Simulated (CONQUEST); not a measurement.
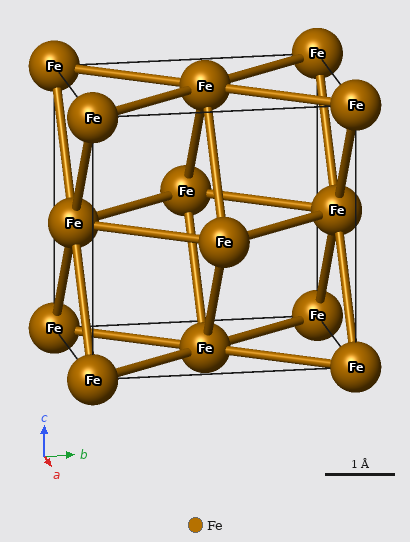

The structure (ball-and-stick view of the cell of the calculation, seen slightly off an axis). Near neighbours in the crystal (not all of them lie inside the picture): Fe has 8 Fe at 2.45 to 2.47 Å.

Single-point calculation of Fe

- system: Fe (Fmmm, 4 atoms in the cell)
- method: Kohn-Sham DFT of a periodic cell, PBE, PseudoDojo NC PBE, spin-polarised (CONQUEST 1.3)

The structure derives from a Materials Project entry.

**The input**
```
IO.Title Fe
IO.Coordinates coords.dat
IO.FractionalAtomicCoords T
IO.Iprint 2
IO.Iprint_init 1
General.NumberOfSpecies 1
General.PseudopotentialType hamann
AtomMove.TypeOfRun static
AtomMove.FullStress T
Grid.GridCutoff 150
DM.SolutionMethod diagon
Diag.MPMesh T
Diag.GammaCentred T
Diag.MPMeshX 4
Diag.MPMeshY 3
Diag.MPMeshZ 3
Diag.kT 0.00183747
minE.SCTolerance 1e-6
SC.MaxIters 100
IO.AtomChargeOutput T
Spin.SpinPolarised T
Spin.FixSpin F
SC.LinearMixingFactor 0.3
SC.MaxPulay 8
IO.DumpChargeDensity T
IO.DumpESPot T
%block ChemicalSpeciesLabel
1 55.850 Fe
%endblock
%block Fe
Atom.SpinNeUp 9.5000
Atom.SpinNeDn 6.5000
%endblock
```

Run on 1 thread of AMD EPYC (Zen 3), 16 GiB of memory available, shared host.

Command:
```bash
OMP_NUM_THREADS=1 Conquest
```

**What the program printed**
```
Simulation cell dimensions:     5.6633 a0 x     7.3387 a0 x     7.4270 a0

      Atomic coordinates (a0)
         Atom         X         Y         Z  Species
            1    0.0000    0.0000    0.0000        1
            2    0.0000    3.6694    3.7135        1
            3    2.8316    0.0000    3.7135        1
            4    2.8316    3.6694    0.0000        1

         Monkhorst-Pack mesh:   4 x   3 x   3 gamma-centred
        This calculation includes non-local pseudopotentials,
         with a maximum core radius of      6.87869511

    Job title: Fe
    Job to be run: static calculation

    Ground state search:
      Support functions represented with PAO basis
      1:1 PAO to SF mapping
      Spin-polarised electrons; population difference free
      Solving for the K matrix using diagonalisation
      Using Fermi-Dirac smearing

    Integration grid size:     32 x   48 x   48

    Integration grid spacing:  0.177 a0 x 0.153 a0 x 0.155 a0

    Number of species:  1
    --------------------------------------------------------
    |   #  mass (au)  Charge (e)  SF Rad (a0)  NSF  Label  |
    --------------------------------------------------------
    |   1     55.850      16.000        7.079   19  Fe     |
    --------------------------------------------------------
          SCF tolerance:                 0.00000100
          SCF iterations:               100

    The functional used will be GGA PBE96

           radial cut-off to be used is taken to be max PAO cut-off radius for this species:    6.878695

           greatest ang. mom. for making density from PAOs:  2
    Minimum blocs/proc is     1152. Maximum blocs/proc is     1152
    set_atom_dens: In set_atomic_density, electrons (spin=1):      38.000000000000
    set_atom_dens: In set_atomic_density, electrons (spin=2):      26.000000000000
 matrix_size & matrix_size_padH =           76          76

    Screened ion int: energy:    -409.441236174462 Ha

    new_SC_potl: Starting.  Tolerance:  0.10000E-05

    PulayMixSC: Starting Pulay mixing, A_up =  0.300 A_dn =  0.300
    PulayMixSC: Spin populations are to be relaxed.
          Harris-Foulkes Energy            :      -501.287626887415911 Ha
          GroundState Energy (E-(1/2)TS)   :      -501.288368146776861 Ha
          Free Energy (E-TS)               :      -501.289109406137811 Ha
          DFT Total Energy                 :      -501.309652480651835 Ha
          Total number of electrons        :        63.999999999998472
          Number of electrons spin up      :        37.999999999999261
          Number of electrons spin down    :        25.999999999999211
          Spin polarisation (NeUP - NeDN)  :        12.000000000000050
    PulayMixSC: Pulay iteration     1 residual:              0.63798E-02
          Harris-Foulkes Energy            :      -501.302566025414535 Ha
          GroundState Energy (E-(1/2)TS)   :      -501.303198787151928 Ha
          Free Energy (E-TS)               :      -501.303831548889377 Ha
          DFT Total Energy                 :      -501.322182419165358 Ha
          Total number of electrons        :        64.000009871217458
          Number of electrons spin up      :        37.643031844678426
          Number of electrons spin down    :        26.356978026539025
          Spin polarisation (NeUP - NeDN)  :        11.286053818139401
    PulayMixSC: Pulay iteration     2 residual:              0.44990E-02
          Harris-Foulkes Energy            :      -501.324554931748935 Ha
          GroundState Energy (E-(1/2)TS)   :      -501.325042373244798 Ha
          Free Energy (E-TS)               :      -501.325529814740662 Ha
          DFT Total Energy                 :      -501.325623833886766 Ha
          Total number of electrons        :        64.000031395011831
          Number of electrons spin up      :        36.832290854228120
          Number of electrons spin down    :        27.167740540783718
          Spin polarisation (NeUP - NeDN)  :         9.664550313444401
    PulayMixSC: Pulay iteration     3 residual:              0.86656E-03
          Harris-Foulkes Energy            :      -501.325811492189018 Ha
          GroundState Energy (E-(1/2)TS)   :      -501.326307666856621 Ha
          Free Energy (E-TS)               :      -501.326803841524224 Ha
          DFT Total Energy                 :      -501.326049174369416 Ha
          Total number of electrons        :        64.000034977411360
          Number of electrons spin up      :        36.628401738536382
          Number of electrons spin down    :        27.371633238874971
          Spin polarisation (NeUP - NeDN)  :         9.256768499661412
    PulayMixSC: Pulay iteration     4 residual:              0.32986E-03
          Harris-Foulkes Energy            :      -501.326095919851923 Ha
          GroundState Energy (E-(1/2)TS)   :      -501.326616038885447 Ha
          Free Energy (E-TS)               :      -501.327136157918972 Ha
          DFT Total Energy                 :      -501.326094074541345 Ha
          Total number of electrons        :        64.000033326759521
          Number of electrons spin up      :        36.510130704317866
          Number of electrons spin down    :        27.489902622441651
          Spin polarisation (NeUP - NeDN)  :         9.020228081876215
    PulayMixSC: Pulay iteration     5 residual:              0.12454E-03
          Harris-Foulkes Energy            :      -501.326100701717905 Ha
          GroundState Energy (E-(1/2)TS)   :      -501.326624338321722 Ha
          Free Energy (E-TS)               :      -501.327147974925538 Ha
          DFT Total Energy                 :      -501.326110818841414 Ha
          Total number of electrons        :        64.000032928346812
          Number of electrons spin up      :        36.469953199097404
          Number of electrons spin down    :        27.530079729249408
          Spin polarisation (NeUP - NeDN)  :         8.939873469847996
    PulayMixSC: Pulay iteration     6 residual:              0.70743E-04
          Harris-Foulkes Energy            :      -501.326119066497540 Ha
          GroundState Energy (E-(1/2)TS)   :      -501.326644168818859 Ha
          Free Energy (E-TS)               :      -501.327169271140122 Ha
          DFT Total Energy                 :      -501.326119405040458 Ha
          Total number of electrons        :        64.000033937153461
          Number of electrons spin up      :        36.463762314855117
          Number of electrons spin down    :        27.536271622298340
          Spin polarisation (NeUP - NeDN)  :         8.927490692556777
    PulayMixSC: Pulay iteration     7 residual:              0.42994E-04
          Harris-Foulkes Energy            :      -501.326119297607306 Ha
          GroundState Energy (E-(1/2)TS)   :      -501.326645253265212 Ha
          Free Energy (E-TS)               :      -501.327171208923119 Ha
          DFT Total Energy                 :      -501.326119036835621 Ha
          Total number of electrons        :        64.000034243467340
          Number of electrons spin up      :        36.453660416338465
          Number of electrons spin down    :        27.546373827128875
          Spin polarisation (NeUP - NeDN)  :         8.907286589209590
    PulayMixSC: Pulay iteration     8 residual:              0.27468E-04
          Harris-Foulkes Energy            :      -501.326115150414353 Ha
          GroundState Energy (E-(1/2)TS)   :      -501.326643203994934 Ha
          Free Energy (E-TS)               :      -501.327171257575571 Ha
          DFT Total Energy                 :      -501.326115165683291 Ha
          Total number of electrons        :        64.000034054297799
          Number of electrons spin up      :        36.450175291110369
          Number of electrons spin down    :        27.549858763187434
          Spin polarisation (NeUP - NeDN)  :         8.900316527922936
    PulayMixSC: Pulay iteration     9 residual:              0.11874E-04
          Harris-Foulkes Energy            :      -501.326114382440551 Ha
          GroundState Energy (E-(1/2)TS)   :      -501.326642921743826 Ha
          Free Energy (E-TS)               :      -501.327171461047101 Ha
          DFT Total Energy                 :      -501.326114379717524 Ha
          Total number of electrons        :        64.000033629940020
          Number of electrons spin up      :        36.444668010005287
          Number of electrons spin down    :        27.555365619934740
          Spin polarisation (NeUP - NeDN)  :         8.889302390070547
    PulayMixSC: Pulay iteration    10 residual:              0.28139E-05
          Harris-Foulkes Energy            :      -501.326114592395186 Ha
          GroundState Energy (E-(1/2)TS)   :      -501.326642958313926 Ha
          Free Energy (E-TS)               :      -501.327171324232665 Ha
          DFT Total Energy                 :      -501.326114502855376 Ha
          Total number of electrons        :        64.000033598847850
          Number of electrons spin up      :        36.444342979415680
          Number of electrons spin down    :        27.555690619432173
          Spin polarisation (NeUP - NeDN)  :         8.888652359983507
    PulayMixSC: Pulay iteration    11 residual:              0.20499E-05
          Harris-Foulkes Energy            :      -501.326114706577016 Ha
          GroundState Energy (E-(1/2)TS)   :      -501.326643054449050 Ha
          Free Energy (E-TS)               :      -501.327171402321028 Ha
          DFT Total Energy                 :      -501.326114706227372 Ha
          Total number of electrons        :        64.000033578326025
          Number of electrons spin up      :        36.444405117464676
          Number of electrons spin down    :        27.555628460861353
          Spin polarisation (NeUP - NeDN)  :         8.888776656603323
    PulayMixSC: Pulay iteration    12 residual:              0.61948E-06
    PulayMixSC: Reached SCF tolerance of  0.61948E-06 after     12 iterations
      | Number of electrons (u/d)=        36.444405       27.555628
      |* band energy as 2Tr[K.H] =       -93.210917739884820 Ha
      |  screened ion-ion energy =      -409.441236174462460 Ha
      |  Ha correction           =         1.049445367260027 Ha
      |  XC correction           =         0.276593802690704 Ha
      | GS Energy as E-(1/2)TS   =      -501.326643054449050 Ha
      | Free Energy as E-TS      =      -501.327171402321028 Ha
      |* Harris-Foulkes energy   =      -501.326114706577016 Ha
      |* DFT total energy        =      -501.326114706227372 Ha
      |  estimated accuracy      =        -0.000000000349644 Ha

    force: Forces on atoms (Ha/a0)
    force:  Atom   X              Y              Z
    force:     1  -0.0000000000   0.0000000000  -0.0000000000
    force:     2   0.0000000000  -0.0000000000   0.0000000000
    force:     3  -0.0000000000   0.0000000000   0.0000000000
    force:     4  -0.0000000000  -0.0000000000   0.0000000000

    force: Maximum force :        0.00000000(Ha/a0) on atom         2 in z direction
    force: Force Residual:        0.00000000 Ha/a0
    force: Total stress:          4.43243378     0.00000000     0.00000000 GPa
                             0.00000000    -3.94386134    -0.00000000
                             0.00000000    -0.00000000    -2.39786773
    force: Average pressure:      0.63643176 GPa

    force: Finished force
    get_E_and_F: Change in energy during last step of electronic optimisation: -0.11418E-06

    BIBLIOGRAPHY: Please consider citing the following references in the conquest.bib file

    CONQUEST:         Bowler2002pt, Miyazaki2004, Nakata2020
    Basis:            Bowler2019
    DM:               Bowler:2006xr
    Pseudopotentials: Hamann2013, Bowler2019
    XC functional:    Perdew1996
```

**File coords.dat**
```
    5.6632813323     0.0000000000     0.0000000000
    0.0000000000     7.3387124407     0.0000000000
    0.0000000000     0.0000000000     7.4270211264
4
  0.0000000000   0.0000000000   0.0000000000 1 T T T
  0.0000000000   0.5000000000   0.5000000000 1 T T T
  0.5000000000   0.0000000000   0.5000000000 1 T T T
  0.5000000000   0.5000000000   0.0000000000 1 T T T
```

**Summary**

| quantity | value |
| --- | --- |
| outcome | converged |
| space group (tolerance 0.01 Å) | Fmmm (69) |
| electrons treated | 64 |
| free energy | −13641.8073 eV |
| Fermi energy | −7.794 eV |
| gap on the k-point mesh | none (metallic) |
| net moment of the cell | 8.89 μB |
| pressure | 0.64 GPa |
| largest force (length of the vector) | under 0.001 eV/Å |
| wall time | 3.4 min |
| peak memory | 1.3 GiB |

**Remarks**

The settings depart from the standard set-up of this series, which can bear on the numbers.
